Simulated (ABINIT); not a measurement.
# Rhodium (Fm-3m): electron-phonon coupling, part 3 of 5

How strong is the electron-phonon coupling in Rhodium (Fm-3m)?

ABINIT 10.8.3; DFT LDA, scalar-relativistic, plane waves, PseudoDojo norm-conserving pseudopotentials.

So far. Step 3 (Relaxation): The volume changes by -3.0 % in this run and stands -3.0 % from the first cell. Step 4 (Ground state): The cell stands at -1.3 GPa: the relaxation ran with a smoothed and higher cutoff, and the difference is a stress of the finite basis. The relaxed cell has a = 3.757 Å (conventional setting).

The database entry behind the starting cell differs from later determinations by our own check (an axis about 0.2 % short against later determinations), so it need not match the best structure at ambient conditions.

## (7) Dispersion

anaddb transforms the dynamical matrices to force constants and back along the path; points of the mesh come back as solved, but for the sum rule and, in polar crystals, the LO-TO term at Γ; the rest is interpolation.

File anaddb.abi:

```
ddb_filepath "all_DDB"
output_file "anaddb.abo"
outdata_prefix "anaddb"
ifcflag 1
ngqpt 4 4 4
nqshft 1
q1shft 0.0 0.0 0.0
asr 1
chneut 0
dipdip 0
dipquad 0
quadquad 0
enunit 0
eivec 0
nph1l 62
qph1l 
    0.0 0.0 0.0 1.0
    0.05 0.0 0.05 1.0
    0.1 0.0 0.1 1.0
    0.15 0.0 0.15 1.0
    0.2 0.0 0.2 1.0
    0.25 0.0 0.25 1.0
    0.3 0.0 0.3 1.0
    0.35 0.0 0.35 1.0
    0.4 0.0 0.4 1.0
    0.45 0.0 0.45 1.0
    0.5 0.0 0.5 1.0
    0.5125 0.025 0.5125 1.0
    0.525 0.05 0.525 1.0
    0.5375 0.075 0.5375 1.0
    0.55 0.1 0.55 1.0
    0.5625 0.125 0.5625 1.0
    0.575 0.15 0.575 1.0
    0.5875 0.175 0.5875 1.0
    0.6 0.2 0.6 1.0
    0.6125 0.225 0.6125 1.0
    0.625 0.25 0.625 1.0
    0.375 0.375 0.75 1.0
    0.3375 0.3375 0.675 1.0
    0.3 0.3 0.6 1.0
    0.2625 0.2625 0.525 1.0
    0.225 0.225 0.45 1.0
    0.1875 0.1875 0.375 1.0
    0.15 0.15 0.3 1.0
    0.1125 0.1125 0.225 1.0
    0.075 0.075 0.15 1.0
    0.0375 0.0375 0.075 1.0
    0.0 0.0 0.0 1.0
    0.05 0.05 0.05 1.0
    0.1 0.1 0.1 1.0
    0.15 0.15 0.15 1.0
    0.2 0.2 0.2 1.0
    0.25 0.25 0.25 1.0
    0.3 0.3 0.3 1.0
    0.35 0.35 0.35 1.0
    0.4 0.4 0.4 1.0
    0.45 0.45 0.45 1.0
    0.5 0.5 0.5 1.0
    0.5 0.475 0.525 1.0
    0.5 0.45 0.55 1.0
    0.5 0.425 0.575 1.0
    0.5 0.4 0.6 1.0
    0.5 0.375 0.625 1.0
    0.5 0.35 0.65 1.0
    0.5 0.325 0.675 1.0
    0.5 0.3 0.7 1.0
    0.5 0.275 0.725 1.0
    0.5 0.25 0.75 1.0
    0.5 0.225 0.725 1.0
    0.5 0.2 0.7 1.0
    0.5 0.175 0.675 1.0
    0.5 0.15 0.65 1.0
    0.5 0.125 0.625 1.0
    0.5 0.1 0.6 1.0
    0.5 0.075 0.575 1.0
    0.5 0.05 0.55 1.0
    0.5 0.025 0.525 1.0
    0.5 0.0 0.5 1.0
```

File mrgddb.in:

```
all_DDB
merged
8
dfpt_gammao_DDB
dfpt_qo_DS1_DDB
dfpt_qo_DS2_DDB
dfpt_qo_DS3_DDB
dfpt_qo_DS4_DDB
dfpt_qo_DS5_DDB
dfpt_qo_DS6_DDB
dfpt_qo_DS7_DDB
```

Launch:

```sh
$ mrgddb < mrgddb.in > mrgddb.log
$ OMP_NUM_THREADS=1 anaddb anaddb.abi > anaddb.log
```

Numbers of over 12 decimals in the logs are rounded to 6 here.

anaddb.abo, the main output file:

```text
[banners, grids, parts of the stress and lines that vanish by symmetry left out]
-outvars_anaddb: echo values of input variables ----------------------

 Flags :
[...]
Phonon wavevector (reduced coordinates) :  0.00000  0.00000  0.00000
 Phonon energies in Hartree :
[...]
Phonon frequencies in cm-1    :
-  0.000000E+00  0.000000E+00  0.000000E+00
[...]
Phonon wavevector (reduced coordinates) :  0.05000  0.00000  0.05000
 Phonon energies in Hartree :
[...]
Phonon frequencies in cm-1    :
-  3.155982E+01  3.155982E+01  5.563629E+01
[...]
Phonon wavevector (reduced coordinates) :  0.10000  0.00000  0.10000
 Phonon energies in Hartree :
[...]
Phonon frequencies in cm-1    :
-  6.260036E+01  6.260036E+01  1.080640E+02
[...]
Phonon wavevector (reduced coordinates) :  0.15000  0.00000  0.15000
 Phonon energies in Hartree :
[...]
Phonon frequencies in cm-1    :
-  9.228256E+01  9.228256E+01  1.542953E+02
[...]
Phonon wavevector (reduced coordinates) :  0.20000  0.00000  0.20000
 Phonon energies in Hartree :
[...]
Phonon frequencies in cm-1    :
-  1.194568E+02  1.194568E+02  1.918983E+02
  Phonon wavevector (reduced coordinates) :  0.25000  0.00000  0.25000
 Phonon energies in Hartree :
[...]
Phonon frequencies in cm-1    :
-  1.430012E+02  1.430012E+02  2.194376E+02
  Phonon wavevector (reduced coordinates) :  0.30000  0.00000  0.30000
 Phonon energies in Hartree :
[...]
Phonon frequencies in cm-1    :
-  1.621964E+02  1.621964E+02  2.368630E+02
  Phonon wavevector (reduced coordinates) :  0.35000  0.00000  0.35000
 Phonon energies in Hartree :
[...]
Phonon frequencies in cm-1    :
-  1.768489E+02  1.768489E+02  2.456344E+02
  Phonon wavevector (reduced coordinates) :  0.40000  0.00000  0.40000
 Phonon energies in Hartree :
[...]
Phonon frequencies in cm-1    :
-  1.871101E+02  1.871101E+02  2.484243E+02
  Phonon wavevector (reduced coordinates) :  0.45000  0.00000  0.45000
 Phonon energies in Hartree :
[...]
Phonon frequencies in cm-1    :
-  1.931924E+02  1.931924E+02  2.483701E+02
  Phonon wavevector (reduced coordinates) :  0.50000  0.00000  0.50000
 Phonon energies in Hartree :
[...]
Phonon frequencies in cm-1    :
-  1.952109E+02  1.952109E+02  2.480230E+02
  Phonon wavevector (reduced coordinates) :  0.51250  0.02500  0.51250
 Phonon energies in Hartree :
[...]
Phonon frequencies in cm-1    :
-  1.950749E+02  1.954197E+02  2.477867E+02
  Phonon wavevector (reduced coordinates) :  0.52500  0.05000  0.52500
 Phonon energies in Hartree :
[...]
Phonon frequencies in cm-1    :
-  1.946687E+02  1.960426E+02  2.470816E+02
  Phonon wavevector (reduced coordinates) :  0.53750  0.07500  0.53750
 Phonon energies in Hartree :
[...]
Phonon frequencies in cm-1    :
-  1.939973E+02  1.970694E+02  2.459200E+02
[...]
Phonon wavevector (reduced coordinates) :  0.50000  0.17500  0.67500
 Phonon energies in Hartree :
[...]
Phonon frequencies in cm-1    :
-  1.960243E+02  2.043781E+02  2.289270E+02
  Phonon wavevector (reduced coordinates) :  0.50000  0.15000  0.65000
 Phonon energies in Hartree :
[...]
Phonon frequencies in cm-1    :
-  1.958083E+02  2.016266E+02  2.332875E+02
  Phonon wavevector (reduced coordinates) :  0.50000  0.12500  0.62500
 Phonon energies in Hartree :
[...]
Phonon frequencies in cm-1    :
-  1.956051E+02  1.994228E+02  2.373424E+02
  Phonon wavevector (reduced coordinates) :  0.50000  0.10000  0.60000
 Phonon energies in Hartree :
[...]
Phonon frequencies in cm-1    :
-  1.954403E+02  1.977499E+02  2.409366E+02
  Phonon wavevector (reduced coordinates) :  0.50000  0.07500  0.57500
 Phonon energies in Hartree :
[...]
Phonon frequencies in cm-1    :
-  1.953246E+02  1.965589E+02  2.439208E+02
  Phonon wavevector (reduced coordinates) :  0.50000  0.05000  0.55000
 Phonon energies in Hartree :
[...]
Phonon frequencies in cm-1    :
-  1.952550E+02  1.957814E+02  2.461613E+02
  Phonon wavevector (reduced coordinates) :  0.50000  0.02500  0.52500
 Phonon energies in Hartree :
[...]
Phonon frequencies in cm-1    :
-  1.952208E+02  1.953489E+02  2.475516E+02
  Phonon wavevector (reduced coordinates) :  0.50000  0.00000  0.50000
 Phonon energies in Hartree :
[...]
Phonon frequencies in cm-1    :
-  1.952109E+02  1.952109E+02  2.480230E+02
-
```

Wall time 0.59 s (1 thread of Arm Neoverse V2, shared host).

Read from the output:

```
lowest frequency on the path : 0 cm⁻¹
```

Anaddb. Phonon branches along the path, in cm⁻¹:

```
    point  branch 1  branch 2  branch 3
        Γ         0         0         0
        X       195       195       248
        U       183       214       227
jump to K       183       214       227
        Γ         0         0         0
        L       147       147       257
        W       196       216       216
        X       195       195       248
```

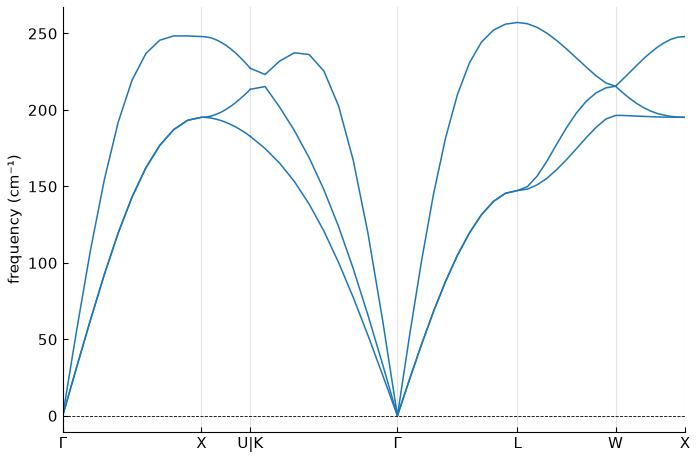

Phonon branches along the path.

All branches are real along the path.

## (8) Sums over the zone

Sums over the zone need many more wavevectors than were solved, so the interpolation is sampled on a dense mesh.

File anaddb.abi:

```
ddb_filepath "all_DDB"
output_file "anaddb.abo"
outdata_prefix "anaddb"
ifcflag 1
ngqpt 4 4 4
nqshft 1
q1shft 0.0 0.0 0.0
asr 1
chneut 0
dipdip 0
dipquad 0
quadquad 0
prtdos 2
ng2qpt 21 21 21
dosdeltae 4.5563e-06
ntemper 11
temperinc 100.0
tempermin 0.0
```

Launch:

```sh
$ OMP_NUM_THREADS=1 anaddb anaddb.abi > anaddb.log
```

anaddb.abo, the main output file:

```text
[banners, grids, parts of the stress and lines that vanish by symmetry left out]
-outvars_anaddb: echo values of input variables ----------------------

 Flags :
     ifcflag         1
 Miscellaneous information :
         asr         1
      chneut         0
 Interatomic Force Constants Inputs :
      dipdip         0
     dipquad         0
    quadquad         0
      ifcana         0
      ifcout         0
 Description of grid 1 :
        brav         1
       ngqpt         4         4         4
      nqshft         1
      q1shft
                     0.00000000E+00  0.00000000E+00  0.00000000E+00
 Phonon DOS information :
   dosdeltae  4.55630000E-06
    dossmear  4.55633525E-06
 Description of grid 2 (Fourier interp. or BZ sampling):
      ng2qpt        21        21        21
      ngrids         4
      q2shft         0.00000000E+00  0.00000000E+00  0.00000000E+00

================================================================================

 read the DDB information and perform some checks

  ==== Info on the Cryst% object ====
 Real(R)+Recip(G) space primitive vectors, cartesian coordinates (Bohr,Bohr^-1):
 R(1)=  0.0000000  3.5498112  3.5498112  G(1)= -0.1408526  0.1408526  0.1408526
 R(2)=  3.5498112  0.0000000  3.5498112  G(2)=  0.1408526 -0.1408526  0.1408526
 R(3)=  3.5498112  3.5498112  0.0000000  G(3)=  0.1408526  0.1408526 -0.1408526
 Unit cell volume ucvol=  8.9463473E+01 bohr^3
 Angles (23,13,12)=  6.00000000E+01  6.00000000E+01  6.00000000E+01 degrees
 Time-reversal symmetry is present
 Reduced atomic positions [iatom, xred, symbol]:
    1)    0.0000000  0.0000000  0.0000000  Rh

 DDB file with 8 blocks has been read.

================================================================================

 Calculation of the interatomic forces

       Homogeneous q point set in the B.Z.
 Grid q points  :       64
  1)   0.00000000E+00  0.00000000E+00  0.00000000E+00
  2)   2.50000000E-01  0.00000000E+00  0.00000000E+00
  3)   5.00000000E-01  0.00000000E+00  0.00000000E+00
  4)  -2.50000000E-01  0.00000000E+00  0.00000000E+00
  5)   0.00000000E+00  2.50000000E-01  0.00000000E+00
  6)   2.50000000E-01  2.50000000E-01  0.00000000E+00
  7)   5.00000000E-01  2.50000000E-01  0.00000000E+00
  8)  -2.50000000E-01  2.50000000E-01  0.00000000E+00
  9)   0.00000000E+00  5.00000000E-01  0.00000000E+00
 10)   2.50000000E-01  5.00000000E-01  0.00000000E+00
 11)   5.00000000E-01  5.00000000E-01  0.00000000E+00
 12)  -2.50000000E-01  5.00000000E-01  0.00000000E+00
 13)   0.00000000E+00 -2.50000000E-01  0.00000000E+00
 14)   2.50000000E-01 -2.50000000E-01  0.00000000E+00
[...]
58)   2.50000000E-01  5.00000000E-01 -2.50000000E-01
 59)   5.00000000E-01  5.00000000E-01 -2.50000000E-01
 60)  -2.50000000E-01  5.00000000E-01 -2.50000000E-01
 61)   0.00000000E+00 -2.50000000E-01 -2.50000000E-01
 62)   2.50000000E-01 -2.50000000E-01 -2.50000000E-01
 63)   5.00000000E-01 -2.50000000E-01 -2.50000000E-01
 64)  -2.50000000E-01 -2.50000000E-01 -2.50000000E-01

 The interatomic forces have been obtained

================================================================================

 Calculation of phonon density of states

 Average speed of sound partial sums:     0.1820184726E-02 (at units)
-                                   =           3.9820 [km/s]

 Debye frequency from partial sums:     0.1586294718E-02 (Ha)
-                                 =     0.1043731785E+02 (THz)
-Debye temperature from partial sums:     0.5009122540E+03 (K)

 Average speed of sound:     0.1948274012E-02 (at units)
-                      =           4.2622 [km/s]

 Debye frequency from DOS:     0.1697924794E-02 (Ha)
-                        =     0.1117180846E+02 (THz)
-Debye temperature from DOS:     0.5361622438E+03 (K)

-
```

Run time: 0.76 s. Hardware: 1 thread.

This step gave:

* share of modes beyond 3i cm⁻¹ on the dense interpolated mesh: 0
* zero-point energy per atom: 34.56 meV
* heat capacity at 300 K: 23.29 J/(mol atoms K)
* vibrational entropy at 300 K: 29.50 J/(mol atoms K)

The phonon density of states has structure finer than the step of the table below, so its rows give means over 20 cm⁻¹, whole bins alone (the curve runs from -30 to 286 cm⁻¹). Peaks (cm⁻¹: height): 192.0: 0.0310, 240.0: 0.0548.

Tetrahedra. Table of phonon density of states by wavenumber; means over each step:

```
wavenumber (cm⁻¹)  phonon density of states (1/cm⁻¹/cell)
                0                                  1.5e-6
               20                                  7.8e-5
               40                                  4.2e-4
               60                                 0.00108
               80                                 0.00213
              100                                 0.00383
              120                                 0.00683
              140                                  0.0140
              160                                  0.0243
              180                                  0.0283
              200                                  0.0213
              220                                  0.0108
              240                                  0.0346
              260                                 0.00233
```

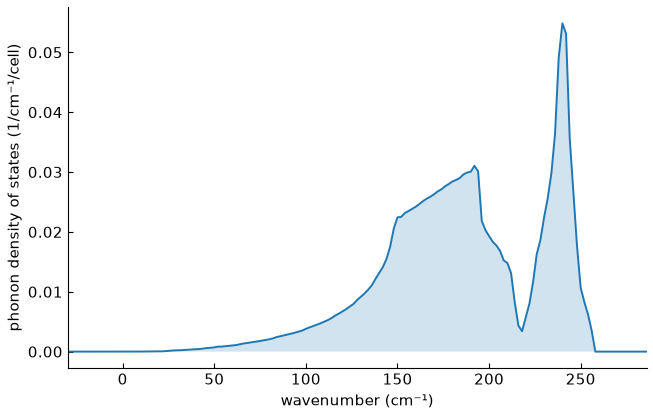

Phonon density of states, plotted against wavenumber.

Harmonic thermodynamic functions per atom, summed over the density of states scaled to three modes an atom; melting is ignored. Thermodynamic functions:

```
T (K)  F_vib (meV/atom)  S (J/mol-atom/K)  C_V (J/mol-atom/K)
    0             34.56                 0                   0
   50              34.4             1.381                4.34
  100             32.16             7.695               14.26
  200             17.27             20.39               21.42
  300             -8.83              29.5               23.29
  400            -43.09             36.31               23.99
  500            -83.61              41.7               24.33
  600            -129.2             46.15               24.51
  700            -179.1             49.94               24.63
  800            -232.6             53.24                24.7
  900            -289.3             56.15               24.75
 1000            -348.8             58.76               24.79
```

At 300 K the heat capacity has reached 93 % of the Dulong-Petit value.

## (9) Levels on a dense mesh

The coupling is a sum over pairs of states at the Fermi level and needs a much denser mesh than the density does.

File nscf.abi:

```
# bands on a dense mesh
iscf -2
getden_filepath "gso_DEN"
tolwfr 1.0d-16
nbdbuf 2
prtwf 1

# basis, mesh and filling
ecut 40.0
ngkpt 24 24 24
nshiftk 1
shiftk 0.0 0.0 0.0
istwfk *1
occopt 7
tsmear 0.01
nband 15
nstep 100
diemac 1000000.0
prtebands 0
prtgsr 0

# cell and atoms
acell 5.020191108 5.020191108 5.020191108
rprim 
    0.0 0.7071067812 0.7071067812
    0.7071067812 0.0 0.7071067812
    0.7071067812 0.7071067812 0.0
ntypat 1
znucl 45
natom 1
typat 1
xred 
    0.0 0.0 0.0
pp_dirpath "./pseudo"
pseudos "Rh.upf"
```

Launch:

```sh
$ OMP_NUM_THREADS=1 mpirun -n 8 abinit nscf.abi > nscf.log
```

nscf.abo, the main output file:

```text
[banners, grids, parts of the stress and lines that vanish by symmetry left out]
- input  file    -> nscf.abi
- output file    -> nscf.abo
- root for input  files -> nscfi
[...]
Symmetries : space group Fm -3 m (#225); Bravais cF (face-center cubic)
[...]
mpw =        1106          nfft =       27000          nkpt =         413
[...]
== DATASET  1 ==================================================================
[...]
cutoff_energies: {ecut:  40.0, pawecutdg:  -1.0, }
[...]
-outvars: echo values of variables after computation
            acell      5.0201911080E+00  5.0201911080E+00  5.0201911080E+00 Bohr
================================================================================
```

It took 18 s on 8 MPI ranks; 2.4 min of CPU time.

[end of part 3 of 5]

[Host names and launcher messages were left out of these logs when they were recorded.]

[Logs are printed without paths, hosts, clocks, repeated set-up lines and the standing remarks that a program may print on its own settings, such as how far it seeks lower states.]

[Hosts, paths, dates, database ids (printed as entryN), source tags and the programs' standing remarks are cut or masked in the printed files.]
